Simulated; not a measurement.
Run report: SnCl$_{4}$, molecular dynamics

- system: SnCl$_{4}$
- method: UKS revPBE/def2-SVP

The geometry comes from this level: PBE0-D4/def2-TZVP.

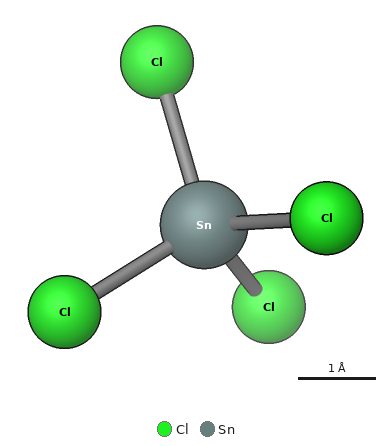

*The starting structure (ball-and-stick view, seen at a tilt). Sticks mark near contacts.*

Bond lengths as drawn: Cl–Sn 2.29 Å.

**Input file**
```yaml
crystal:
  periodic: [false, false, false]
  atoms:
    - {symbol: Cl, position_ang: [-1.086114, -0.176429, 1.993040]}
    - {symbol: Sn, position_ang: [0.009980, -0.014739, -0.008280]}
    - {symbol: Cl, position_ang: [1.909029, -1.288394, 0.057374]}
    - {symbol: Cl, position_ang: [-1.352422, -0.763152, -1.686551]}
    - {symbol: Cl, position_ang: [0.569429, 2.169016, -0.396983]}
basis:
  gaussian: {orbitals: def2-SVP}
magnetization: {spin_polarized: true, initial_magnetization: 0}
hamiltonian: {xc: {name: revPBE}}
md: {timestep: 1 fs, n_steps: 30, ensemble: nvt_langevin, temperature: 700, initial_velocities: maxwell_boltzmann, friction: 0.01, seed: 963}
```

Run as:
```bash
dft run in.yaml --threads 4 --pin off --events-out ev --progress --plain --max-ram 10444MiB
```

**Log**
```
Functional definition: revPBE
  name "revPBE"
  cite "Zhang & Yang, Phys. Rev. Lett. 80, 890 (1998) doi:10.1103/PhysRevLett.80.890"
  cite "Perdew, Burke & Ernzerhof, Phys. Rev. Lett. 77, 3865 (1996) doi:10.1103/PhysRevLett.77.3865"
  parameter kappa = 1.245
  parameter beta = 0.06672455060314922
  exchange = pbe_x(kappa = kappa, mu = beta*pi^2/3)
  correlation = pbe_c(beta = beta)
1071 factors; their error is unknown
mean field evaluation 1: about -55901.4322 eV, gradient 1.6e1 eV
mean field evaluation 2: about -55899.0271 eV, gradient 2.7e1 eV
mean field evaluation 4: about -55902.7539 eV, gradient 3.7e-1 eV
mean field evaluation 8: about -55902.7096 eV, gradient 1.2e-3 eV
mean field -55902.70958704 eV, -2054.3866851062 hartree, gradient 1.9e-6 eV, S^2 0.000000; 0 other end points of the search recorded, 0 dependent functions left out
the calculation of the forces begins
reference -55902.70963104 eV, -2054.3866867233 hartree; 45, 45 occupied and 53, 53 virtual orbitals, 1071 factors
md step     0: t =     0.00 fs  T =   560.0 K  F+E_penalty+E_count = -55902.70958704 eV  E_kin = 0.361928 eV  (23 SCF iters)
these checks for a lower state are left out or cut short: starts, cluster_reference, orbital_swaps, neighbouring_geometries, increment
1071 factors; their error is unknown
mean field evaluation 16: about -55902.7024 eV, gradient 2.6e-2 eV
mean field -55902.70243545 eV, -2054.3864222903 hartree, gradient 2.2e-5 eV, S^2 0.000000; 0 other end points of the search recorded, 0 dependent functions left out
the calculation of the forces begins
reference -55902.70247945 eV, -2054.3864239070 hartree; 45, 45 occupied and 53, 53 virtual orbitals, 1071 factors
md step     1: t =     1.00 fs  T =   591.0 K  F+E_penalty+E_count = -55902.70243545 eV  E_kin = 0.381992 eV  (25 SCF iters)
[... from here on the SCF iterations and repeated set-up lines of each step are left out, up to the last step ...]
md step     2: t =     2.00 fs  T =   534.9 K  F+E_penalty+E_count = -55902.69428268 eV  E_kin = 0.345725 eV  (25 SCF iters)
md step     3: t =     3.00 fs  T =   435.0 K  F+E_penalty+E_count = -55902.68682851 eV  E_kin = 0.281143 eV  (25 SCF iters)
md step     4: t =     4.00 fs  T =   399.3 K  F+E_penalty+E_count = -55902.67978489 eV  E_kin = 0.258045 eV  (25 SCF iters)
md step     5: t =     5.00 fs  T =   385.2 K  F+E_penalty+E_count = -55902.67257088 eV  E_kin = 0.248965 eV  (25 SCF iters)
md step     6: t =     6.00 fs  T =   407.5 K  F+E_penalty+E_count = -55902.66647057 eV  E_kin = 0.263395 eV  (25 SCF iters)
md step     7: t =     7.00 fs  T =   405.3 K  F+E_penalty+E_count = -55902.66086066 eV  E_kin = 0.261915 eV  (25 SCF iters)
md step     8: t =     8.00 fs  T =   332.0 K  F+E_penalty+E_count = -55902.65465612 eV  E_kin = 0.214564 eV  (25 SCF iters)
md step     9: t =     9.00 fs  T =   327.1 K  F+E_penalty+E_count = -55902.64781945 eV  E_kin = 0.211387 eV  (25 SCF iters)
md step    10: t =    10.00 fs  T =   280.1 K  F+E_penalty+E_count = -55902.64021228 eV  E_kin = 0.181052 eV  (25 SCF iters)
md step    11: t =    11.00 fs  T =   259.4 K  F+E_penalty+E_count = -55902.63441470 eV  E_kin = 0.167623 eV  (25 SCF iters)
md step    12: t =    12.00 fs  T =   254.2 K  F+E_penalty+E_count = -55902.63194512 eV  E_kin = 0.164306 eV  (25 SCF iters)
md step    13: t =    13.00 fs  T =   255.8 K  F+E_penalty+E_count = -55902.63242220 eV  E_kin = 0.165351 eV  (25 SCF iters)
md step    14: t =    14.00 fs  T =   276.4 K  F+E_penalty+E_count = -55902.63474723 eV  E_kin = 0.178632 eV  (25 SCF iters)
md step    15: t =    15.00 fs  T =   277.0 K  F+E_penalty+E_count = -55902.63871768 eV  E_kin = 0.179027 eV  (25 SCF iters)
md step    16: t =    16.00 fs  T =   292.9 K  F+E_penalty+E_count = -55902.64495710 eV  E_kin = 0.189277 eV  (25 SCF iters)
md step    17: t =    17.00 fs  T =   308.8 K  F+E_penalty+E_count = -55902.65326285 eV  E_kin = 0.199602 eV  (25 SCF iters)
md step    18: t =    18.00 fs  T =   290.9 K  F+E_penalty+E_count = -55902.66196691 eV  E_kin = 0.188029 eV  (27 SCF iters)
md step    19: t =    19.00 fs  T =   269.3 K  F+E_penalty+E_count = -55902.67031560 eV  E_kin = 0.174057 eV  (22 SCF iters)
md step    20: t =    20.00 fs  T =   327.4 K  F+E_penalty+E_count = -55902.68047109 eV  E_kin = 0.211601 eV  (25 SCF iters)
md step    21: t =    21.00 fs  T =   323.6 K  F+E_penalty+E_count = -55902.69241539 eV  E_kin = 0.209122 eV  (25 SCF iters)
md step    22: t =    22.00 fs  T =   340.6 K  F+E_penalty+E_count = -55902.70502279 eV  E_kin = 0.220102 eV  (25 SCF iters)
md step    23: t =    23.00 fs  T =   387.7 K  F+E_penalty+E_count = -55902.71792857 eV  E_kin = 0.250562 eV  (25 SCF iters)
md step    24: t =    24.00 fs  T =   344.4 K  F+E_penalty+E_count = -55902.73032924 eV  E_kin = 0.222597 eV  (25 SCF iters)
md step    25: t =    25.00 fs  T =   388.5 K  F+E_penalty+E_count = -55902.74205978 eV  E_kin = 0.251071 eV  (25 SCF iters)
md step    26: t =    26.00 fs  T =   315.9 K  F+E_penalty+E_count = -55902.75242328 eV  E_kin = 0.204139 eV  (25 SCF iters)
md step    27: t =    27.00 fs  T =   372.1 K  F+E_penalty+E_count = -55902.76157816 eV  E_kin = 0.240474 eV  (25 SCF iters)
md step    28: t =    28.00 fs  T =   345.5 K  F+E_penalty+E_count = -55902.77016025 eV  E_kin = 0.223325 eV  (25 SCF iters)
md step    29: t =    29.00 fs  T =   286.8 K  F+E_penalty+E_count = -55902.77834707 eV  E_kin = 0.185341 eV  (25 SCF iters)
these checks for a lower state are left out or cut short: starts, cluster_reference, orbital_swaps, neighbouring_geometries, increment
1071 factors; their error is unknown
mean field -55902.78653077 eV, -2054.3895127362 hartree, gradient 2.6e-5 eV, S^2 0.000000; 0 other end points of the search recorded, 0 dependent functions left out
the calculation of the forces begins
reference -55902.78657482 eV, -2054.3895143551 hartree; 45, 45 occupied and 53, 53 virtual orbitals, 1071 factors
1071 factors; their error is unknown
mean field evaluation 192: about -55902.7865 eV, gradient 9.5e-3 eV
mean field -55902.78653077 eV, -2054.3895127362 hartree, gradient 2.6e-5 eV, S^2 0.000000; 1 other end points of the search recorded, 0 dependent functions left out
the calculation of the forces begins
reference -55902.78657482 eV, -2054.3895143551 hartree; 45, 45 occupied and 53, 53 virtual orbitals, 1071 factors
md step    30: t =    30.00 fs  T =   286.8 K  F+E_penalty+E_count = -55902.78653077 eV  E_kin = 0.185389 eV  (26 SCF iters)
```

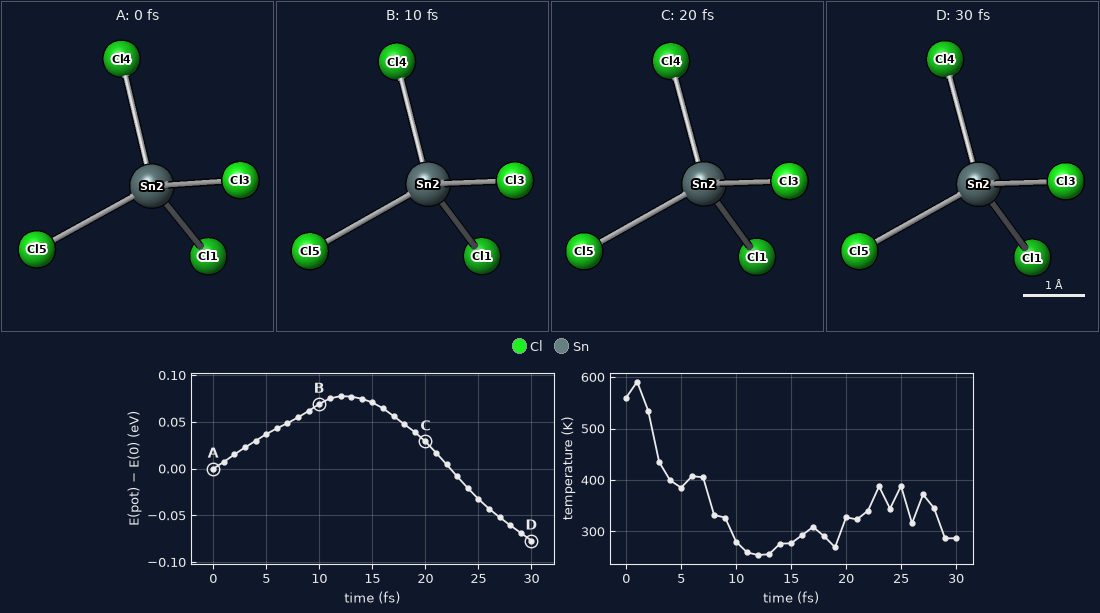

*Frames of the molecular dynamics (ball-and-stick, seen at a tilt) above the curves, on which the letters mark them.*

The trajectory kept here has 31 frames over 30 fs. The temperature starts at 560 K, ranges from 254 to 591 K and averages 322 K over the second half. The potential energy ends 0.077 eV below its first value. After an unweighted best fit of the last frame on the first, the root-mean-square displacement is 0.08 Å.

```
Total energy: -55902.78657482 eV, -2054.3895143551 hartree
Atom 0 at    -1.217970    -0.209351     2.006683 Å, force     0.194975    -0.063257    -0.194184 eV/Å
Atom 1 at     0.008752    -0.075739    -0.023692 Å, force     0.516127     0.862865     1.039384 eV/Å
Atom 2 at     1.982823    -1.343454     0.030008 Å, force     0.019241    -0.126914     0.019277 eV/Å
Atom 3 at    -1.381493    -0.673023    -1.728857 Å, force    -0.661833    -0.389311    -0.898155 eV/Å
Atom 4 at     0.641537     2.199571    -0.327173 Å, force    -0.068510    -0.283383     0.033679 eV/Å
Dipole moment:    -0.016428    -0.108200    -0.062084 e Å
```

**Trajectory as extended XYZ (Å, eV, eV/Å), 18 of the 31 frames kept, from step=0 to step=30**
```
5
Properties=species:S:1:pos:R:3:forces:R:3 step=0 time_fs=0.0 energy=-55902.70959 temperature=560.0
Cl   -1.0861   -0.1764    1.9930   -0.5263  -0.0777   0.9609
Sn    0.0100   -0.0147   -0.0083    0.0001  -0.0001   0.0000
Cl    1.9090   -1.2884    0.0574    0.9117  -0.6114   0.0315
Cl   -1.3524   -0.7632   -1.6866   -0.6542  -0.3594  -0.8058
Cl    0.5694    2.1690   -0.3970    0.2687   1.0485  -0.1866
5
Properties=species:S:1:pos:R:3:forces:R:3 step=2 time_fs=2.0 energy=-55902.69428 temperature=534.9
Cl   -1.0932   -0.1737    1.9873   -0.5147  -0.0805   0.9519
Sn    0.0108   -0.0223   -0.0118    0.1294   0.4764   0.2115
Cl    1.9055   -1.2871    0.0569    1.0329  -0.6961   0.0358
Cl   -1.3492   -0.7530   -1.6749   -0.8497  -0.4664  -1.0593
Cl    0.5760    2.1801   -0.3904    0.2021   0.7665  -0.1399
5
Properties=species:S:1:pos:R:3:forces:R:3 step=4 time_fs=4.0 energy=-55902.67979 temperature=399.3
Cl   -1.1002   -0.1726    1.9839   -0.4861  -0.0821   0.9101
Sn    0.0106   -0.0293   -0.0155    0.3325   0.8258   0.4558
Cl    1.9078   -1.2881    0.0560    1.0459  -0.7097   0.0367
Cl   -1.3456   -0.7433   -1.6666   -1.0379  -0.5662  -1.3000
Cl    0.5829    2.1891   -0.3841    0.1457   0.5322  -0.1026
5
Properties=species:S:1:pos:R:3:forces:R:3 step=5 time_fs=5.0 energy=-55902.67257 temperature=385.2
Cl   -1.1040   -0.1719    1.9830   -0.4696  -0.0834   0.8848
Sn    0.0102   -0.0327   -0.0168    0.4308   0.9691   0.5701
Cl    1.9096   -1.2887    0.0555    1.0378  -0.7077   0.0367
Cl   -1.3446   -0.7379   -1.6636   -1.1203  -0.6090  -1.4047
Cl    0.5860    2.1928   -0.3810    0.1213   0.4311  -0.0869
5
Properties=species:S:1:pos:R:3:forces:R:3 step=7 time_fs=7.0 energy=-55902.66086 temperature=405.3
Cl   -1.1120   -0.1701    1.9827   -0.4192  -0.0853   0.8042
Sn    0.0103   -0.0405   -0.0195    0.5636   1.2479   0.7803
Cl    1.9133   -1.2904    0.0535    1.0322  -0.7116   0.0372
Cl   -1.3443   -0.7278   -1.6600   -1.2478  -0.6725  -1.5663
Cl    0.5920    2.2005   -0.3757    0.0712   0.2215  -0.0554
5
Properties=species:S:1:pos:R:3:forces:R:3 step=9 time_fs=9.0 energy=-55902.64782 temperature=327.1
Cl   -1.1206   -0.1701    1.9839   -0.3528  -0.0847   0.6968
Sn    0.0110   -0.0486   -0.0221    0.6417   1.4916   0.9958
Cl    1.9161   -1.2931    0.0507    1.0401  -0.7233   0.0385
Cl   -1.3447   -0.7202   -1.6568   -1.3568  -0.7236  -1.7024
Cl    0.5973    2.2067   -0.3720    0.0278   0.0401  -0.0287
5
Properties=species:S:1:pos:R:3:forces:R:3 step=11 time_fs=11.0 energy=-55902.63442 temperature=259.4
Cl   -1.1297   -0.1709    1.9846   -0.2826  -0.0831   0.5844
Sn    0.0128   -0.0554   -0.0250    0.6523   1.6810   1.1910
Cl    1.9170   -1.2968    0.0485    1.0700  -0.7473   0.0404
Cl   -1.3457   -0.7139   -1.6544   -1.4387  -0.7593  -1.8051
Cl    0.6013    2.2112   -0.3684   -0.0010  -0.0913  -0.0108
5
Properties=species:S:1:pos:R:3:forces:R:3 step=12 time_fs=12.0 energy=-55902.63195 temperature=254.2
Cl   -1.1348   -0.1716    1.9847   -0.2496  -0.0824   0.5312
Sn    0.0140   -0.0584   -0.0260    0.6138   1.7461   1.2469
Cl    1.9168   -1.2988    0.0478    1.0926  -0.7647   0.0421
Cl   -1.3463   -0.7109   -1.6554   -1.4458  -0.7600  -1.8162
Cl    0.6036    2.2124   -0.3666   -0.0110  -0.1390  -0.0040
5
Properties=species:S:1:pos:R:3:forces:R:3 step=14 time_fs=14.0 energy=-55902.63475 temperature=276.4
Cl   -1.1436   -0.1752    1.9854   -0.1950  -0.0807   0.4398
Sn    0.0163   -0.0634   -0.0268    0.5084   1.8273   1.2872
Cl    1.9166   -1.3027    0.0474    1.1274  -0.7941   0.0447
Cl   -1.3473   -0.7034   -1.6614   -1.4121  -0.7378  -1.7811
Cl    0.6100    2.2135   -0.3633   -0.0286  -0.2146   0.0095
5
Properties=species:S:1:pos:R:3:forces:R:3 step=16 time_fs=16.0 energy=-55902.64496 temperature=292.9
Cl   -1.1538   -0.1787    1.9860   -0.1466  -0.0804   0.3587
Sn    0.0176   -0.0678   -0.0264    0.3810   1.8671   1.2642
Cl    1.9178   -1.3042    0.0461    1.1459  -0.8145   0.0479
Cl   -1.3485   -0.6972   -1.6703   -1.3331  -0.6958  -1.6922
Cl    0.6176    2.2136   -0.3591   -0.0471  -0.2765   0.0214
5
Properties=species:S:1:pos:R:3:forces:R:3 step=18 time_fs=18.0 energy=-55902.66197 temperature=290.9
Cl   -1.1641   -0.1821    1.9871   -0.0993  -0.0814   0.2789
Sn    0.0186   -0.0722   -0.0255    0.2875   1.8379   1.2290
Cl    1.9221   -1.3070    0.0464    1.1075  -0.7979   0.0489
Cl   -1.3494   -0.6928   -1.6801   -1.2375  -0.6491  -1.5839
Cl    0.6241    2.2116   -0.3529   -0.0583  -0.3094   0.0271
5
Properties=species:S:1:pos:R:3:forces:R:3 step=19 time_fs=19.0 energy=-55902.67032 temperature=269.3
Cl   -1.1688   -0.1841    1.9884   -0.0730  -0.0817   0.2342
Sn    0.0190   -0.0745   -0.0253    0.2636   1.8145   1.2276
Cl    1.9251   -1.3090    0.0474    1.0700  -0.7772   0.0481
Cl   -1.3500   -0.6906   -1.6844   -1.1980  -0.6308  -1.5394
Cl    0.6263    2.2105   -0.3500   -0.0627  -0.3247   0.0295
5
Properties=species:S:1:pos:R:3:forces:R:3 step=21 time_fs=21.0 energy=-55902.69241 temperature=323.6
Cl   -1.1789   -0.1874    1.9912   -0.0142  -0.0815   0.1385
Sn    0.0192   -0.0782   -0.0251    0.2716   1.7205   1.2243
Cl    1.9344   -1.3145    0.0470    0.9273  -0.6918   0.0442
Cl   -1.3525   -0.6883   -1.6924   -1.1116  -0.5914  -1.4404
Cl    0.6316    2.2088   -0.3443   -0.0731  -0.3557   0.0334
5
Properties=species:S:1:pos:R:3:forces:R:3 step=23 time_fs=23.0 energy=-55902.71793 temperature=387.7
Cl   -1.1904   -0.1912    1.9952    0.0501  -0.0793   0.0368
Sn    0.0184   -0.0796   -0.0244    0.3141   1.5620   1.2213
Cl    1.9454   -1.3210    0.0445    0.7319  -0.5713   0.0390
Cl   -1.3563   -0.6865   -1.6998   -1.0178  -0.5484  -1.3311
Cl    0.6359    2.2072   -0.3373   -0.0783  -0.3630   0.0339
5
Properties=species:S:1:pos:R:3:forces:R:3 step=25 time_fs=25.0 energy=-55902.74206 temperature=388.5
Cl   -1.2003   -0.1953    1.9994    0.1096  -0.0761  -0.0581
Sn    0.0166   -0.0794   -0.0245    0.3831   1.3629   1.2132
Cl    1.9574   -1.3282    0.0408    0.5083  -0.4326   0.0320
Cl   -1.3621   -0.6830   -1.7076   -0.9235  -0.5054  -1.2189
Cl    0.6392    2.2051   -0.3312   -0.0776  -0.3488   0.0319
5
Properties=species:S:1:pos:R:3:forces:R:3 step=26 time_fs=26.0 energy=-55902.75242 temperature=315.9
Cl   -1.2047   -0.1974    2.0009    0.1311  -0.0749  -0.0915
Sn    0.0152   -0.0792   -0.0244    0.4198   1.2621   1.1928
Cl    1.9631   -1.3315    0.0384    0.4012  -0.3665   0.0292
Cl   -1.3653   -0.6803   -1.7117   -0.8766  -0.4845  -1.1622
Cl    0.6400    2.2036   -0.3293   -0.0756  -0.3362   0.0317
5
Properties=species:S:1:pos:R:3:forces:R:3 step=28 time_fs=28.0 energy=-55902.77016 temperature=345.5
Cl   -1.2123   -0.2035    2.0037    0.1672  -0.0699  -0.1495
Sn    0.0117   -0.0780   -0.0244    0.5010   1.0538   1.1444
Cl    1.9742   -1.3378    0.0342    0.1879  -0.2338   0.0232
Cl   -1.3725   -0.6757   -1.7200   -0.7847  -0.4439  -1.0501
Cl    0.6412    2.2007   -0.3275   -0.0714  -0.3062   0.0320
5
Properties=species:S:1:pos:R:3:forces:R:3 step=30 time_fs=30.0 energy=-55902.78653 temperature=286.8
Cl   -1.2180   -0.2094    2.0067    0.1950  -0.0633  -0.1942
Sn    0.0088   -0.0757   -0.0237    0.5161   0.8629   1.0394
Cl    1.9828   -1.3435    0.0300    0.0192  -0.1269   0.0193
Cl   -1.3815   -0.6730   -1.7289   -0.6618  -0.3893  -0.8982
Cl    0.6415    2.1996   -0.3272   -0.0685  -0.2834   0.0337
```

**Key numbers**

| quantity | value |
| --- | --- |
| outcome | finished |
| mean temperature over the second half | 322 K |
| trajectory | 30 steps, 30 fs |
| ensemble | nvt_langevin |
| temperature in the input | 700 K |
| time step | 1 fs |
| potential energy (last step) | −55902.7866 eV |
| SCF solution under orbital rotations (last step) | stable |
| largest force (length of the vector) (last step) | 1.446 eV/Å |
| dipole moment (last step) | 0.60 D |
| hardware | 4 threads of Arm Neoverse V2, 23 GiB of memory available, shared host |
| wall time | 36 s (CPU time 2.3 min) |
| peak memory | 0.45 GiB |

**Notes**

So short a trajectory is not equilibrated. The logged temperature at the start can lie below the typed one, since it is counted over all degrees of freedom. The mean temperature stays far from the 700 K of the thermostat over the second half: the run isn't equilibrated.
